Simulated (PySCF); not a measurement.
**C4H12O3Si: NMR shifts at several levels of theory**

Aim: compute the NMR shifts of C4H12O3Si (`CO[Si](C)(OC)OC`) at several levels, and see how far they spread and what each costs.

Programs: PySCF 2.14.0, with density-fitted response routines of our own. Each step states its level of theory. These are calculated values for one molecule in the gas phase, unless marked as measured. Atoms count from 0, in the outputs and in this text.

**What was measured.**

T. M. Alam, M. Henry, Phys. Chem. Chem. Phys. (a906445a), supplement reports: ²⁹Si shift of Si2 in neat against TMS (internal) (neat liquid) -40.11 ppm.

How close the calculation comes is told below.

## 1. Starting geometry

20 atoms, charge 0, multiplicity 1; geometry from: GFN2-xTB.

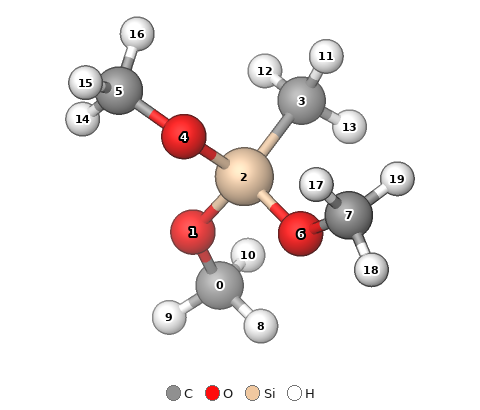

The starting geometry (carbon grey, oxygen red, silicon light orange, hydrogen white), atoms numbered; sticks join atoms by distance.

## 2. Optimising the geometry at PBE0-D3(BJ)/def2-SVP

What the job is given:

```
{"job": {"xc": "PBE0", "basis": "def2-SVP", "d3": "d3bj", "grid": 1, "kind": "geom"}, "charge": 0, "multiplicity": 1}
C     -2.306054     1.392229    -0.390739
O     -1.392612     0.399410    -0.766318
Si     0.017164     0.018450    -0.053837
C     -0.244771    -0.690898     1.700504
O      0.758367    -1.047024    -1.031444
C      0.266197    -2.283380    -1.469745
O      0.915860     1.371036    -0.045824
C      2.261018     1.524414     0.311181
H     -1.808612     2.358630    -0.298973
H     -3.072170     1.447635    -1.165033
H     -2.773350     1.140837     0.564227
H      0.665905    -1.134053     2.094528
H     -1.007851    -1.464959     1.705791
H     -0.559740     0.077604     2.401243
H     -0.743091    -2.177079    -1.869252
H      0.932664    -2.646463    -2.252429
H      0.248071    -3.001789    -0.646410
H      2.889017     0.819783    -0.235390
H      2.553690     2.545016     0.061906
H      2.395150     1.361280     1.382977
```

Standard output:

```text
step   0  E = -673.99721868  max force = 0.024104
step   1  E = -674.00121411  max force = 0.002907
step   2  E = -674.00132772  max force = 0.000934
step   3  E = -674.00136128  max force = 0.000601
step   4  E = -674.00139739  max force = 0.000971
step   5  E = -674.00143428  max force = 0.001311
step   6  E = -674.00146035  max force = 0.001142
step   7  E = -674.00147597  max force = 0.001116
step   8  E = -674.00148459  max force = 0.000879
step   9  E = -674.00148982  max force = 0.000396
optimisation converged
```

Wall time 2.8 min (1 thread, shared host).

Step by step:

```tsv
step	energy from step 0 (eV)	largest force component (eV/Å)
0	0.0000	1.2395
1	-0.1087	0.1495
2	-0.1118	0.0480
3	-0.1127	0.0309
4	-0.1137	0.0499
5	-0.1147	0.0674
6	-0.1154	0.0587
7	-0.1158	0.0574
8	-0.1161	0.0452
9	-0.1162	0.0204
```

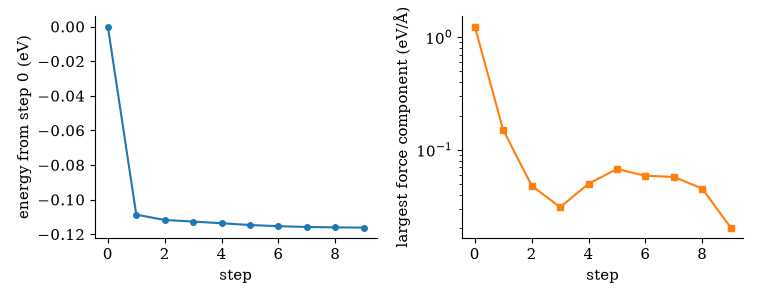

Energy and largest force along the relaxation.

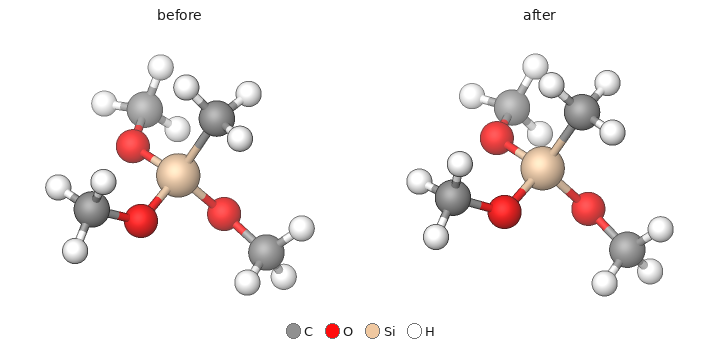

Before and after, at one scale.

Distances of close pairs at the start and the end, largest changes first:

```tsv
bond	before (Å)	after (Å)	change (Å)
Si2–C3	1.910	1.859	-0.051
Si2–O6	1.624	1.651	+0.027
Si2–O4	1.625	1.651	+0.026
O1–Si2	1.625	1.650	+0.025
C3–H13	1.087	1.101	+0.015
C3–H11	1.087	1.101	+0.014
C3–H12	1.087	1.101	+0.014
C7–H19	1.092	1.106	+0.014
```

The end geometry stands in the next job.

```tsv
at the end point	value
point group (found at 0.08 Å tolerance)	C3
rotational constants (GHz, main isotopes)	1.595, 1.581, 1.101
dipole moment (D)	1.40
```

## 3. Nuclear shieldings: PBE/pcSseg-1

What the job is given:

```
{"job": {"kind": "nmr", "xc": "PBE", "basis": "pcSseg-1", "pop": false}, "charge": 0, "multiplicity": 1}
C     -2.305855     1.411581    -0.186135
O     -1.506290     0.327162    -0.560036
Si    -0.041278    -0.068589     0.088453
C     -0.228393    -0.784153     1.794394
O      0.686066    -1.141038    -0.934146
C      0.123265    -2.324952    -1.419861
O      0.878148     1.302315     0.106480
C      2.258187     1.363723     0.323156
H     -1.758055     2.366924    -0.260898
H     -3.177604     1.460253    -0.856830
H     -2.683718     1.313711     0.849055
H      0.749595    -1.047743     2.226258
H     -0.844475    -1.696837     1.775031
H     -0.714500    -0.066588     2.473730
H     -0.821627    -2.136398    -1.958693
H      0.830589    -2.795656    -2.120059
H     -0.082786    -3.051850    -0.611642
H      2.811757     0.727006    -0.388576
H      2.594554     2.403454     0.189233
H      2.533500     1.051348     1.348138
```

Level: GIAO PBE/pcSseg-1 NMR shielding, non-relativistic, gas phase.

Standard output:

```text
coarse grid: 16672 points
cycle   1  E = -673.8575692317  dE =  8.092e-01  |g| = 1.265e+00  |ddm| = 3.894e+00
cycle   2  E = -672.9909583304  dE =  8.666e-01  |g| = 2.451e+00  |ddm| = 3.503e+00
cycle   3  E = -674.1435763454  dE = -1.153e+00  |g| = 2.613e-01  |ddm| = 2.764e+00
cycle   4  E = -674.1562721200  dE = -1.270e-02  |g| = 1.101e-01  |ddm| = 2.838e-01
cycle   5  E = -674.1591799326  dE = -2.908e-03  |g| = 1.425e-02  |ddm| = 8.738e-02
cycle   6  E = -674.1592200658  dE = -4.013e-05  |g| = 4.296e-03  |ddm| = 1.170e-02
cycle   7  E = -674.1592243919  dE = -4.326e-06  |g| = 1.169e-03  |ddm| = 3.951e-03
final grid: 154848 points
cycle   8  E = -674.2630949981  dE =  1.802e-05  |g| = 2.568e-02  |ddm| = 3.087e-02
cycle   9  E = -674.2627863855  dE =  3.086e-04  |g| = 4.829e-02  |ddm| = 4.371e-02
cycle  10  E = -674.2632161334  dE = -4.297e-04  |g| = 4.118e-03  |ddm| = 3.149e-02
cycle  11  E = -674.2632199430  dE = -3.810e-06  |g| = 3.854e-04  |ddm| = 3.839e-03
cycle  12  E = -674.2632199748  dE = -3.174e-08  |g| = 1.197e-04  |ddm| = 5.142e-04
cycle  13  E = -674.2632199778  dE = -3.021e-09  |g| = 3.518e-05  |ddm| = 1.466e-04
cycle  14  E = -674.2632199780  dE = -1.826e-10  |g| = 1.614e-05  |ddm| = 3.478e-05
converged SCF energy = -674.2632199780

GIAO shielding tensors (ppm)
atom      isotropic    diamagn.    paramagn.     s11        s22        s33       span
  0 C      127.212     242.042    -114.830     99.735    101.584    180.317     80.582
  1 O      291.262     401.817    -110.555    216.029    310.906    346.850    130.821
  2 Si     376.573     886.593    -510.020    367.856    368.459    393.404     25.548
  3 C      192.416     259.224     -66.808    191.916    192.363    192.970      1.055
  4 O      290.533     401.983    -111.450    213.102    311.085    347.413    134.310
  5 C      127.248     241.907    -114.658     99.774    101.651    180.319     80.545
  6 O      291.511     401.897    -110.387    215.858    311.813    346.861    131.003
  7 C      127.211     242.142    -114.931     99.637    101.627    180.368     80.731
  8 H       27.345      29.547      -2.201     22.610     25.588     33.838     11.228
  9 H       27.564      27.721      -0.157     23.260     25.046     34.387     11.127
 10 H       27.670      29.410      -1.740     23.123     25.663     34.224     11.101
 11 H       31.316      32.616      -1.300     26.983     29.050     37.915     10.932
 12 H       31.290      32.496      -1.206     26.950     29.078     37.842     10.892
 13 H       31.314      32.590      -1.276     26.981     29.068     37.892     10.911
 14 H       27.361      29.363      -2.002     22.660     25.523     33.900     11.240
 15 H       27.561      27.713      -0.152     23.270     25.041     34.372     11.103
 16 H       27.675      29.396      -1.721     23.109     25.747     34.167     11.058
 17 H       27.356      29.552      -2.196     22.637     25.574     33.857     11.219
 18 H       27.564      27.826      -0.263     23.269     25.045     34.377     11.108
 19 H       27.670      29.503      -1.834     23.118     25.687     34.204     11.086
```

Run time: 48 s. Hardware: 1 thread, shared host.

Shifts follow as δ = σ(reference) − σ, with reference shieldings (ppm) from runs at the same level and on the same kind of geometry: ¹H TMS 31.20, ¹³C TMS 180.0, ²⁹Si TMS 334.6, ¹⁷O H2O 334.6. The references are single molecules in the gas phase, so shifts against H2O, NH3, PH3, H3PO4 or CFCl3 are not on the usual liquid scales and can be off by tens of ppm. Atoms listed in one row are averaged.

```tsv
atoms	environment	σ (ppm)	δ (ppm)	measured
C0, C5, C7	methyl carbon bonded to O	127.2	52.8	–
C3	methyl carbon bonded to Si	192.4	-12.4	–
H8, H9, H10, H14, H15 and 4 more	hydrogen on a methyl carbon bonded to O	27.53	3.67	–
H11, H12, H13	hydrogen on a methyl carbon bonded to Si	31.31	-0.11	–
O1, O4, O6	oxygen bonded to C, Si	291.1	43.5	–
Si2	silicon bonded to C, 3 O	376.6	-42.0	-40.1
```

Sources of the measured values: liquid, neat; T. M. Alam, M. Henry, Phys. Chem. Chem. Phys. (a906445a), supplement, against TMS (internal).

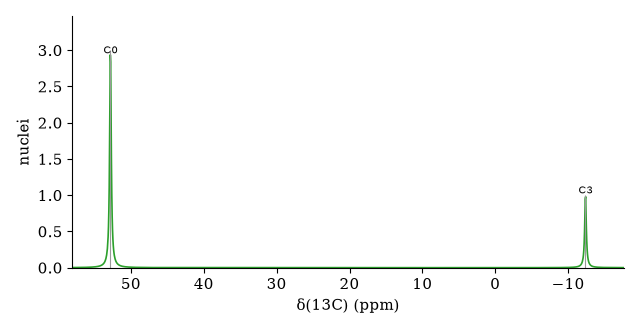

¹³C lines at the computed shifts, without couplings. Lines are broadened to a width of 0.26 ppm (Lorentzian).

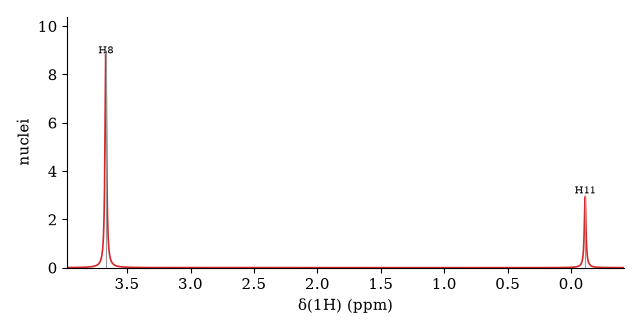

¹H lines at the computed shifts, without couplings. Lines are broadened to a width of 0.02 ppm (Lorentzian).

## 4. Shielding tensors: OPBE/pcSseg-1

The job, as its differences from that of step 3:

```diff
@@ -1,2 +1,2 @@
-{"job": {"kind": "nmr", "xc": "PBE", "basis": "pcSseg-1", "pop": false}, "charge": 0, "multiplicity": 1}
+{"job": {"kind": "nmr", "xc": "OPBE", "basis": "pcSseg-1", "pop": false}, "charge": 0, "multiplicity": 1}
 C     -2.305855     1.411581    -0.186135
```

With the program's defaults for keys left out, this is: GIAO OPBE/pcSseg-1 NMR shielding, non-relativistic, gas phase.

Standard output:

```text
coarse grid: 16672 points
cycle   1  E = -674.2902802710  dE =  7.381e-01  |g| = 1.136e+00  |ddm| = 3.894e+00
cycle   2  E = -673.6908339226  dE =  5.994e-01  |g| = 2.073e+00  |ddm| = 3.031e+00
cycle   3  E = -674.5340973628  dE = -8.433e-01  |g| = 2.060e-01  |ddm| = 2.283e+00
cycle   4  E = -674.5423678417  dE = -8.270e-03  |g| = 8.671e-02  |ddm| = 2.296e-01
cycle   5  E = -674.5441797088  dE = -1.812e-03  |g| = 1.125e-02  |ddm| = 7.012e-02
cycle   6  E = -674.5442052917  dE = -2.558e-05  |g| = 2.971e-03  |ddm| = 9.062e-03
cycle   7  E = -674.5442070523  dE = -1.761e-06  |g| = 1.445e-03  |ddm| = 3.396e-03
final grid: 154848 points
cycle   8  E = -674.6287174863  dE = -2.867e-05  |g| = 3.939e-02  |ddm| = 5.488e-02
cycle   9  E = -674.6280341879  dE =  6.833e-04  |g| = 7.286e-02  |ddm| = 7.092e-02
cycle  10  E = -674.6289826511  dE = -9.485e-04  |g| = 3.687e-03  |ddm| = 5.019e-02
cycle  11  E = -674.6289856411  dE = -2.990e-06  |g| = 9.631e-04  |ddm| = 4.077e-03
cycle  12  E = -674.6289858496  dE = -2.084e-07  |g| = 1.270e-04  |ddm| = 7.289e-04
cycle  13  E = -674.6289858523  dE = -2.706e-09  |g| = 6.613e-05  |ddm| = 1.715e-04
cycle  14  E = -674.6289858531  dE = -8.101e-10  |g| = 1.973e-05  |ddm| = 5.922e-05
converged SCF energy = -674.6289858531

GIAO shielding tensors (ppm)
atom      isotropic    diamagn.    paramagn.     s11        s22        s33       span
  0 C      133.729     242.461    -108.731    107.720    109.059    184.410     76.690
  1 O      295.079     401.290    -106.212    227.354    311.994    345.888    118.534
  2 Si     399.800     887.008    -487.207    391.605    392.158    415.638     24.033
  3 C      195.395     260.293     -64.899    194.842    195.474    195.868      1.026
  4 O      294.379     401.465    -107.086    224.596    312.214    346.327    121.731
  5 C      133.769     242.318    -108.549    107.792    109.108    184.408     76.616
  6 O      295.273     401.375    -106.102    227.139    312.820    345.859    118.720
  7 C      133.735     242.567    -108.832    107.637    109.117    184.451     76.814
  8 H       27.454      29.536      -2.082     22.668     25.776     33.919     11.251
  9 H       27.694      27.729      -0.034     23.354     25.124     34.606     11.253
 10 H       27.773      29.375      -1.602     23.214     25.810     34.294     11.081
 11 H       31.312      32.757      -1.445     26.942     29.010     37.984     11.043
 12 H       31.288      32.637      -1.349     26.910     29.036     37.917     11.008
 13 H       31.310      32.731      -1.421     26.936     29.028     37.966     11.030
 14 H       27.472      29.356      -1.884     22.722     25.708     33.984     11.262
 15 H       27.693      27.721      -0.029     23.364     25.120     34.594     11.230
 16 H       27.777      29.353      -1.576     23.197     25.898     34.237     11.040
 17 H       27.465      29.546      -2.081     22.695     25.761     33.938     11.244
 18 H       27.694      27.838      -0.144     23.362     25.123     34.597     11.235
 19 H       27.772      29.469      -1.697     23.207     25.835     34.275     11.068
```

Wall time 46 s (1 thread, shared host).

This run: δ C0 51.4, C3 -10.3, O1 37.1, Si2 -39.5, H8 3.59, H11 -0.07 ppm (means over like atoms).

## 5. NMR shieldings: B97-2/pcSseg-1

The job, as its differences from that of step 4:

```diff
@@ -1,2 +1,2 @@
-{"job": {"kind": "nmr", "xc": "OPBE", "basis": "pcSseg-1", "pop": false}, "charge": 0, "multiplicity": 1}
+{"job": {"kind": "nmr", "xc": "B97-2", "basis": "pcSseg-1", "pop": false}, "charge": 0, "multiplicity": 1}
 C     -2.305855     1.411581    -0.186135
```

Method: GIAO B97-2/pcSseg-1 NMR shielding, non-relativistic, gas phase.

Standard output:

```text
coarse grid: 16672 points
cycle   1  E = -674.4604191616  dE =  8.246e-01  |g| = 1.085e+00  |ddm| = 3.822e+00
cycle   2  E = -674.1963445228  dE =  2.641e-01  |g| = 1.617e+00  |ddm| = 2.061e+00
cycle   3  E = -674.6710172415  dE = -4.747e-01  |g| = 1.166e-01  |ddm| = 1.388e+00
cycle   4  E = -674.6734993089  dE = -2.482e-03  |g| = 4.901e-02  |ddm| = 1.164e-01
cycle   5  E = -674.6740920305  dE = -5.927e-04  |g| = 5.416e-03  |ddm| = 3.795e-02
cycle   6  E = -674.6740978842  dE = -5.854e-06  |g| = 1.085e-03  |ddm| = 4.263e-03
final grid: 154848 points
cycle   7  E = -674.7497828528  dE = -5.690e-05  |g| = 8.519e-03  |ddm| = 2.255e-02
cycle   8  E = -674.7497680743  dE =  1.478e-05  |g| = 1.243e-02  |ddm| = 1.264e-02
cycle   9  E = -674.7497938951  dE = -2.582e-05  |g| = 6.100e-04  |ddm| = 8.138e-03
cycle  10  E = -674.7497939495  dE = -5.443e-08  |g| = 1.064e-04  |ddm| = 5.081e-04
cycle  11  E = -674.7497939514  dE = -1.849e-09  |g| = 5.541e-05  |ddm| = 1.274e-04
cycle  12  E = -674.7497939521  dE = -7.221e-10  |g| = 8.736e-06  |ddm| = 4.158e-05
converged SCF energy = -674.7497939521

GIAO shielding tensors (ppm)
atom      isotropic    diamagn.    paramagn.     s11        s22        s33       span
  0 C      132.470     241.632    -109.162    106.955    108.350    182.106     75.152
  1 O      303.619     402.558     -98.940    236.720    319.935    354.200    117.480
  2 Si     399.777     885.633    -485.856    389.162    389.681    420.488     31.326
  3 C      194.101     259.739     -65.638    193.741    193.908    194.654      0.913
  4 O      302.963     402.718     -99.756    234.061    320.123    354.704    120.643
  5 C      132.521     241.488    -108.967    107.005    108.445    182.112     75.107
  6 O      303.830     402.647     -98.817    236.498    320.793    354.199    117.701
  7 C      132.480     241.737    -109.257    106.874    108.413    182.153     75.279
  8 H       27.673      29.623      -1.951     22.847     26.075     34.096     11.249
  9 H       27.828      27.793       0.036     23.432     25.279     34.774     11.342
 10 H       28.007      29.512      -1.504     23.392     26.108     34.522     11.130
 11 H       31.460      32.793      -1.334     27.058     29.101     38.220     11.162
 12 H       31.436      32.672      -1.236     27.027     29.128     38.154     11.127
 13 H       31.456      32.768      -1.312     27.049     29.117     38.201     11.153
 14 H       27.689      29.442      -1.753     22.900     26.002     34.163     11.263
 15 H       27.825      27.781       0.044     23.440     25.274     34.761     11.321
 16 H       28.013      29.494      -1.481     23.374     26.199     34.467     11.093
 17 H       27.683      29.633      -1.950     22.873     26.060     34.116     11.243
 18 H       27.827      27.898      -0.071     23.438     25.278     34.764     11.326
 19 H       28.007      29.606      -1.600     23.386     26.132     34.503     11.117
```

Run time: 33 s. Hardware: 1 thread, shared host.

This run: δ C0 51.2, C3 -10.4, O1 28.2, Si2 -42.4, H8 3.54, H11 -0.08 ppm (means over like atoms).

## 6. Shielding tensors: WP04/pcSseg-1

The job, as its differences from that of step 5:

```diff
@@ -1,2 +1,2 @@
-{"job": {"kind": "nmr", "xc": "B97-2", "basis": "pcSseg-1", "pop": false}, "charge": 0, "multiplicity": 1}
+{"job": {"kind": "nmr", "xc": "WP04", "basis": "pcSseg-1", "pop": false}, "charge": 0, "multiplicity": 1}
 C     -2.305855     1.411581    -0.186135
```

Method: GIAO WP04/pcSseg-1 NMR shielding, non-relativistic, gas phase.

Standard output:

```text
coarse grid: 16672 points
cycle   1  E = -686.1205293141  dE =  8.642e-01  |g| = 1.612e+00  |ddm| = 3.923e+00
cycle   2  E = -685.2807631007  dE =  8.398e-01  |g| = 2.615e+00  |ddm| = 3.222e+00
cycle   3  E = -686.5620975007  dE = -1.281e+00  |g| = 2.512e-01  |ddm| = 2.455e+00
cycle   4  E = -686.5726487800  dE = -1.055e-02  |g| = 1.171e-01  |ddm| = 2.468e-01
cycle   5  E = -686.5759877392  dE = -3.339e-03  |g| = 1.121e-02  |ddm| = 8.511e-02
cycle   6  E = -686.5760085596  dE = -2.082e-05  |g| = 2.957e-03  |ddm| = 8.659e-03
cycle   7  E = -686.5760105481  dE = -1.989e-06  |g| = 1.046e-03  |ddm| = 2.960e-03
final grid: 154848 points
cycle   8  E = -686.6857922228  dE = -5.300e-05  |g| = 1.358e-02  |ddm| = 2.621e-02
cycle   9  E = -686.6857524065  dE =  3.982e-05  |g| = 2.001e-02  |ddm| = 1.817e-02
cycle  10  E = -686.6858285803  dE = -7.617e-05  |g| = 2.119e-03  |ddm| = 1.141e-02
cycle  11  E = -686.6858294962  dE = -9.159e-07  |g| = 2.335e-04  |ddm| = 1.784e-03
cycle  12  E = -686.6858295058  dE = -9.636e-09  |g| = 8.514e-05  |ddm| = 2.692e-04
cycle  13  E = -686.6858295072  dE = -1.430e-09  |g| = 2.025e-05  |ddm| = 1.020e-04
cycle  14  E = -686.6858295073  dE = -6.048e-11  |g| = 1.030e-05  |ddm| = 1.842e-05
converged SCF energy = -686.6858295073

GIAO shielding tensors (ppm)
atom      isotropic    diamagn.    paramagn.     s11        s22        s33       span
  0 C      119.081     242.092    -123.010     93.783     94.783    168.678     74.894
  1 O      294.716     405.255    -110.539    239.403    303.567    341.179    101.776
  2 Si     395.497     888.099    -492.602    384.265    384.705    417.520     33.255
  3 C      180.882     260.285     -79.403    180.268    180.947    181.433      1.165
  4 O      294.113     405.443    -111.330    237.074    303.808    341.457    104.383
  5 C      119.144     241.950    -122.806     93.860     94.886    168.685     74.825
  6 O      294.888     405.378    -110.491    239.154    304.400    341.110    101.956
  7 C      119.101     242.220    -123.119     93.715     94.863    168.724     75.009
  8 H       27.992      30.195      -2.203     23.396     26.465     34.115     10.719
  9 H       28.198      27.764       0.434     24.068     25.716     34.811     10.743
 10 H       28.340      29.968      -1.628     23.973     26.481     34.568     10.595
 11 H       31.579      33.324      -1.744     27.528     29.424     37.786     10.258
 12 H       31.559      33.175      -1.616     27.498     29.450     37.728     10.230
 13 H       31.575      33.292      -1.717     27.515     29.438     37.771     10.256
 14 H       28.010      29.977      -1.967     23.454     26.395     34.180     10.726
 15 H       28.195      27.765       0.431     24.075     25.712     34.799     10.724
 16 H       28.347      29.956      -1.609     23.952     26.568     34.520     10.569
 17 H       28.002      30.195      -2.193     23.422     26.450     34.135     10.713
 18 H       28.197      27.901       0.296     24.072     25.715     34.803     10.730
 19 H       28.341      30.080      -1.740     23.966     26.504     34.551     10.585
```

It took 36 s on 1 thread, shared host.

This run: δ C0 53.3, C3 -8.4, O1 23.0, Si2 -56.8, H8 3.38, H11 -0.01 ppm (means over like atoms).

[end of part 1 of 2]
